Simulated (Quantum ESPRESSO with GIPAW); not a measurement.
# CuCl: from the crystal structure to its NMR spectrum

Wanted: NMR shieldings for each site of CuCl.

Method: DFT, PBEsol, plane-wave PAW (pslibrary 1.0.0 recipes), scalar-relativistic, GIPAW; a patched development version of the program, in Quantum ESPRESSO with GIPAW 8.0dev (patched build).

### 1. Set-up

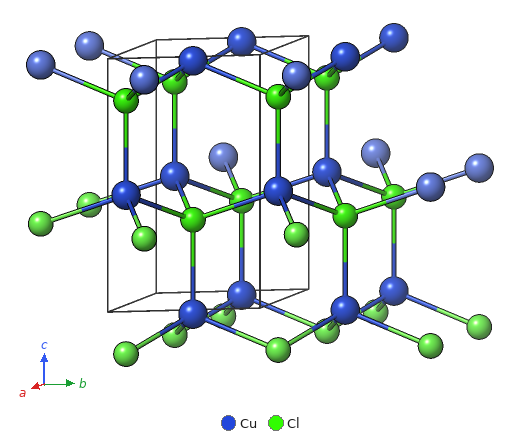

Start, viewed slightly off an axis; copper blue, chlorine green. 2×2×1 cells are drawn. Some periodic images of atoms are drawn too.

The cell is an entry of the Crystallography Open Database; it need not be the form that is stable at ambient conditions.

This structure had its atoms relaxed beforehand (DFT, PBEsol, plane-wave PAW (pslibrary 1.0.0 recipes), Quantum ESPRESSO with GIPAW), starting from the database entry, since shieldings follow bond lengths closely.

### 2. The SCF step

GIPAW is a response on top of the ground state, so the wavefunctions come first. Their errors pass straight into the induced current, hence the tight threshold. No empty states are asked for: the response is solved without them. The mesh has a spacing of 0.15 Å⁻¹ at most. The PAW files were made with ld1.x from the pslibrary 1.0.0 recipes, with GIPAW reconstruction switched on.

scf.in

```
&control
  calculation = 'scf'
  prefix = 'x'
  outdir = './tmp/'
  pseudo_dir = './'
/
&system
  ibrav = 0
  nat = 4
  ntyp = 2
  ecutwfc = 55
  ecutrho = 330
  nbnd = 18
/
&electrons
  conv_thr = 1.0d-10
  mixing_beta = 0.7
  electron_maxstep = 100
/
ATOMIC_SPECIES
  Cu 63.546 Cu.pbesol-dn-kjpaw_psl.1.0.0-gipaw.UPF
  Cl 35.450 Cl.pbesol-n-kjpaw_psl.1.0.0-gipaw.UPF
CELL_PARAMETERS angstrom
  3.91000000 0.00000000 0.00000000
  -1.95500000 3.38615933 0.00000000
  0.00000000 0.00000000 6.42000000
ATOMIC_POSITIONS crystal
  Cu 0.66666667 0.33333333 0.50631733
  Cu 0.33333333 0.66666667 0.00631733
  Cl 0.66666667 0.33333333 0.87868267
  Cl 0.33333333 0.66666667 0.37868267
K_POINTS automatic
  13 13 7 0 0 0
```

Run with:

```sh
$ mpirun -np 4 pw.x -nk 4 -in scf.in > scf.out
```

Output:

```text
using ibrav=0 with symmetry is DISCOURAGED, use correct ibrav instead

     bravais-lattice index     =            0
     lattice parameter (alat)  =       7.3888  a.u.
     unit-cell volume          =     573.6088 (a.u.)^3
     number of atoms/cell      =            4
     number of atomic types    =            2
     number of electrons       =        36.00
     number of Kohn-Sham states=           18
     kinetic-energy cutoff     =      55.0000  Ry
     charge density cutoff     =     330.0000  Ry
     scf convergence threshold =      1.0E-10
     mixing beta               =       0.7000
     number of iterations used =            8  plain     mixing
     Exchange-correlation= SLA-PW-PSX-PSC
                           (   1   4  10   8   0   0   0)
[...]
Cu               11.00    63.54600     Cu( 1.00)
     Cl                7.00    35.45000     Cl( 1.00)

     12 Sym. Ops. (no inversion) found ( 6 have fractional translation)
[...]
number of k points=    84
[...]
Dense  grid:    58067 G-vectors     FFT dimensions: (  45,  45,  72)

     Smooth grid:    31647 G-vectors     FFT dimensions: (  36,  36,  60)

     Initial potential from superposition of free atoms

     starting charge      35.9996, renormalised to      36.0000
     Starting wfcs are   26 randomized atomic wfcs

     Self-consistent Calculation

     iteration #  1     ecut=    55.00 Ry     beta= 0.70
     Davidson diagonalization with overlap
     ethr =  1.00E-02,  avg # of iterations =  1.0

     Threshold (ethr) on eigenvalues was too large:
     Diagonalizing with lowered threshold

     Davidson diagonalization with overlap
     ethr =  3.66E-04,  avg # of iterations =  3.4

     total energy              =    -576.71411513 Ry
     estimated scf accuracy    <       0.08878202 Ry

     iteration #  2     ecut=    55.00 Ry     beta= 0.70
     Davidson diagonalization with overlap
     ethr =  2.47E-04,  avg # of iterations =  5.7

     total energy              =    -576.68234073 Ry
     estimated scf accuracy    <       0.49852997 Ry

     iteration #  3     ecut=    55.00 Ry     beta= 0.70
[...]
total energy              =    -576.76605284 Ry
     estimated scf accuracy    <       0.00101192 Ry

[...]
total energy              =    -576.76773643 Ry
[...]
iteration # 12     ecut=    55.00 Ry     beta= 0.70
     Davidson diagonalization with overlap
     ethr =  6.16E-12,  avg # of iterations =  1.9

     total energy              =    -576.76773643 Ry
     estimated scf accuracy    <          3.8E-10 Ry

     iteration # 13     ecut=    55.00 Ry     beta= 0.70
     Davidson diagonalization with overlap
     ethr =  1.05E-12,  avg # of iterations =  4.0

     End of self-consistent calculation
     [one-electron energies left out]

!    total energy              =    -576.76773643 Ry
     total all-electron energy =     -8457.938724 Ry
     estimated scf accuracy    <          1.6E-12 Ry

     The total energy is the sum of the following terms:
     one-electron contribution =    -133.65699475 Ry
     hartree contribution      =     102.28915525 Ry
     xc contribution           =    -109.76160042 Ry
     ewald contribution        =    -172.28886785 Ry
     one-center paw contrib.   =    -263.34942866 Ry

     convergence has been achieved in  13 iterations
[...]
JOB DONE.
```

Run time: 45 s. Hardware: 4 MPI ranks of Arm Neoverse V2, shared host; peak memory 0.68 GiB; 3 min of CPU time.

It converged in 13 cycles to an estimated accuracy of 2e-12 Ry, on 84 irreducible k-points.

### 3. Magnetic response

A uniform field breaks periodicity, so gipaw.x applies it as a wave of small q and takes the limit. It solves for the first-order states, builds the induced current and gets the field at each nucleus by Biot–Savart; the PAW spheres add what the smooth waves miss near the nuclei. pawproj makes the reconstruction use the PAW data sets' own projectors.

nmr.in

```
&inputgipaw
  job = 'nmr'
  prefix = 'x'
  tmp_dir = './tmp/'
  restart_mode = 'from_scratch'
  verbosity = 'low'
  q_gipaw = 0.01
  spline_ps = .true.
  conv_threshold = 1.0d-11
  use_nmr_macroscopic_shape = .false.
  pawproj(1) = .true.
  pawproj(2) = .true.
/
```

Run with:

```sh
$ mpirun -np 4 gipaw.x -in nmr.in > nmr.out
```

Output:

```text
[banner, memory and clock lines left out]
[a note of our patched build left out]

     Parallelizing q-star over 1 images

     IMPORTANT: XC functional enforced from input :
     Exchange-correlation= PBESOL
                           (   1   4  10   8   0   0   0)
     Any further DFT definition will be discarded
     Please, verify this is what you really want

[...]
WARNING: some symmetry operations do not permute x, y and z, so the susceptibility and the shape term are
     wrong: all shieldings move alike (in wurtzite BN nosym gave 13 and 6 ppm more at 3 and 6 points an axis).
     Run pw.x with nosym, and raise the mesh until the susceptibility stays

     alpha_pv=     33.3213 eV

     spline_ps is .false., expect some extrapolation errors

     q-space interpolation up to    66.00 Rydberg

     GIPAW job: nmr
     NMR macroscopic correction: no
[...]
Computing the magnetic susceptibility     isolve=0    ethr=  0.1000E-10
     Starting from scratch
     k-point #    1 of    84      pool #  1    cpu time:       0.8
[...]
End of magnetic susceptibility calculation

     f-sum rule (1st term):
           -25.4675          0.0000         -0.0000
             0.0000        -25.4675          0.0000
             0.0000          0.0000        -25.4697

     f-sum rule (2nd term):
            -0.3070         -0.0000          0.0000
            -0.0000         -0.3070          0.0000
             0.0000          0.0000         -0.3046

     f-sum rule (should be   -25.7715):
           -25.7745          0.0000         -0.0000
             0.0000        -25.7745          0.0000
             0.0000          0.0000        -25.7743

[... susceptibilities left out ...]
     Contributions to the NMR chemical shifts: -------------------------------

     Macroscopic shape contribution in ppm:                    0.00
             0.0000          0.0000          0.0000
             0.0000          0.0000          0.0000
             0.0000          0.0000          0.0000

     Core contribution in ppm:

     Atom  1  Cu  pos: (  0.500000  0.288675  0.831345)  core sigma:        2187.60
     Atom  2  Cu  pos: ( -0.000000  0.577350  0.010373)  core sigma:        2187.60
     Atom  3  Cl  pos: (  0.500000  0.288675  1.442748)  core sigma:        1049.87
     Atom  4  Cl  pos: ( -0.000000  0.577350  0.621776)  core sigma:        1049.87

     Bare contribution in ppm:

     Atom  1  Cu  pos: (  0.500000  0.288675  0.831345)  bare sigma:           5.09
[...]
Atom  2  Cu  pos: ( -0.000000  0.577350  0.010373)  bare sigma:           5.09
[...]
Atom  3  Cl  pos: (  0.500000  0.288675  1.442748)  bare sigma:          75.48
[...]
Atom  4  Cl  pos: ( -0.000000  0.577350  0.621776)  bare sigma:          75.48
[...]
Diamagnetic contribution in ppm:

     Atom  1  Cu  pos: (  0.500000  0.288675  0.831345)  dia sigma:         189.51
[...]
Atom  2  Cu  pos: ( -0.000000  0.577350  0.010373)  dia sigma:         189.51
[...]
Atom  3  Cl  pos: (  0.500000  0.288675  1.442748)  dia sigma:          -8.02
[...]
Atom  4  Cl  pos: ( -0.000000  0.577350  0.621776)  dia sigma:          -8.02
[...]
Paramagnetic contribution in ppm:

     Atom  1  Cu  pos: (  0.500000  0.288675  0.831345)  para sigma:         703.43
[...]
Atom  2  Cu  pos: ( -0.000000  0.577350  0.010373)  para sigma:         703.43
[...]
Atom  3  Cl  pos: (  0.500000  0.288675  1.442748)  para sigma:        -324.33
[...]
Atom  4  Cl  pos: ( -0.000000  0.577350  0.621776)  para sigma:        -324.33
[...]
Paramagnetic US occ-occ contribution in ppm:

     Atom  1  Cu  pos: (  0.500000  0.288675  0.831345)  para_oo sigma:          -1.84
[...]
Atom  2  Cu  pos: ( -0.000000  0.577350  0.010373)  para_oo sigma:          -1.84
[...]
Atom  3  Cl  pos: (  0.500000  0.288675  1.442748)  para_oo sigma:           2.36
[...]
Atom  4  Cl  pos: ( -0.000000  0.577350  0.621776)  para_oo sigma:           2.36
[...]
Paramagnetic US L_R Q_R contribution in ppm:

     Atom  1  Cu  pos: (  0.500000  0.288675  0.831345)  para_lq sigma:       -2485.78
[...]
Atom  2  Cu  pos: ( -0.000000  0.577350  0.010373)  para_lq sigma:       -2485.78
[...]
Atom  3  Cl  pos: (  0.500000  0.288675  1.442748)  para_lq sigma:         198.04
[...]
Atom  4  Cl  pos: ( -0.000000  0.577350  0.621776)  para_lq sigma:         198.04
[...]
Total NMR chemical shifts in ppm: ---------------------------------------
     (adopting the Simpson convention for anisotropy and asymmetry)-----------

     Atom  1  Cu  pos: (  0.500000  0.288675  0.831345)  Total sigma:         598.00
           598.6875         -0.0000          0.0000
            -0.0000        598.6875         -0.0000
             0.0000         -0.0000        596.6305

     Cu      1    anisotropy:     -2.06    eta:    0.0000
[...]
Atom  2  Cu  pos: ( -0.000000  0.577350  0.010373)  Total sigma:         598.00
[... its tensor is left out ...]
     Atom  3  Cl  pos: (  0.500000  0.288675  1.442748)  Total sigma:         993.41
           987.4627          0.0000          0.0000
             0.0000        987.4627         -0.0000
             0.0000         -0.0000       1005.3104

     Cl      3    anisotropy:     17.85    eta:    0.0000
[...]
Atom  4  Cl  pos: ( -0.000000  0.577350  0.621776)  Total sigma:         993.41
[... its tensor is left out ...]
```

The job ended after 12 min (4 MPI ranks; peak memory 0.36 GiB).

The f-sum rule is met to 0.0030 of 25.8 (0.01 %). Converged shieldings require that this miss be small, but a small miss does not prove them. gipaw.x warns that with these symmetry operations the susceptibility and the shape term are unreliable; the other terms are not touched.

From the symmetric part of each tensor, with principal values σ11 ≤ σ22 ≤ σ33: σ_iso is their mean, the span is σ33 − σ11 and the skew 3(σ_iso − σ22)/span. (gipaw.x prints an anisotropy in another convention.)

```
site  atom no.  atoms in cell  σ_iso (ppm)  span (ppm)   skew
  Cu         1              2          598           2  -1.00
  Cl         3              2        993.4        17.8   1.00
```

The macroscopic shape term is switched off. For a spherical sample the valence susceptibility of this run would add about 11 ppm to every site, a rough estimate, since the susceptibility converges slowly and lacks part of the PAW terms, above all in hexagonal and trigonal cells. Differences within the crystal don't depend on it, but shieldings of different compounds can't be compared to better than a few ppm without it.

An axis of order three or more runs through Cu and Cl, so two principal values coincide and the skew is ±1. In this run the largest span is that of Cl (site symmetry 3m), with principal values 987.5, 987.5 and 1005.3 ppm.

35Cl and 63Cu also have a quadrupolar coupling here. It is not given: on PAW files the efg job of this gipaw.x leaves out the augmentation charge of neighbouring atoms and can miss by tens of per cent.

### 4. From shieldings to shifts

Spectra are read against a reference compound, and shifts rise as shieldings fall. A slope other than one corrects for the functional's tendency to overstate or understate differences of shielding.

Shifts follow from reference lines fitted to measured solids with this functional and these files. 35Cl: δ = (912.3 − σ) / 1.102, zero at aqueous Cl-, fitted to 4 measured values, from AlCl3, KCl, LiCl and NaCl, with a scatter of 2.9 ppm r.m.s. (this compound left out), with σ taken with the shape term of a sphere (10.7 ppm here). Kinds of site that fitted badly were split off after the misses were seen, so the scatter is that of the points kept.

Covalently bonded atoms count as neighbours within 1.18 times the sum of their radii. Otherwise a cation's neighbours lie within 1.2 times its shortest bond (1.3 for large cations, each anion's radius taken off where they differ), and an anion's are the cations that count it.

```
site  atom no.  atoms in cell  surroundings     bonds (Å)  δ_iso (ppm)
  Cu         1              2         CuCl4  2.39 to 2.40            -
  Cl         3              2  bound to Cu4  2.39 to 2.40        -83.3
```

### 5. Summary of results

- 35Cl shift: -83.3 ppm
- 63Cu shielding without shape term: 598 ppm

What this shows: 35Cl has one site (bound to Cu4), with isotropic shift -83.3 ppm. No sound run at another cutoff or mesh is at hand, so convergence rests on the f-sum rule and on experience with these files. This build of gipaw.x prints that it is not audited and that its numbers are no references by themselves. It also reports spline_ps as false although the input sets it; why was not traced. The sphere term behind these shifts is unreliable in hexagonal and trigonal cells, by up to a few ppm.

[Banner, clock, file and message-heading lines were taken out of the pw.x and gipaw.x logs.]

[Logs are printed without paths, hosts, clocks, repeated set-up lines and the standing remarks that a program may print on its own settings, such as how far it seeks lower states.]

[Hosts, paths, dates, database ids (printed as entryN), source tags and the programs' standing remarks are cut or masked in the printed files.]

[Where no reference line passes its bar on scatter, no shift is given, so a measured shift of this compound may stand uncompared.]
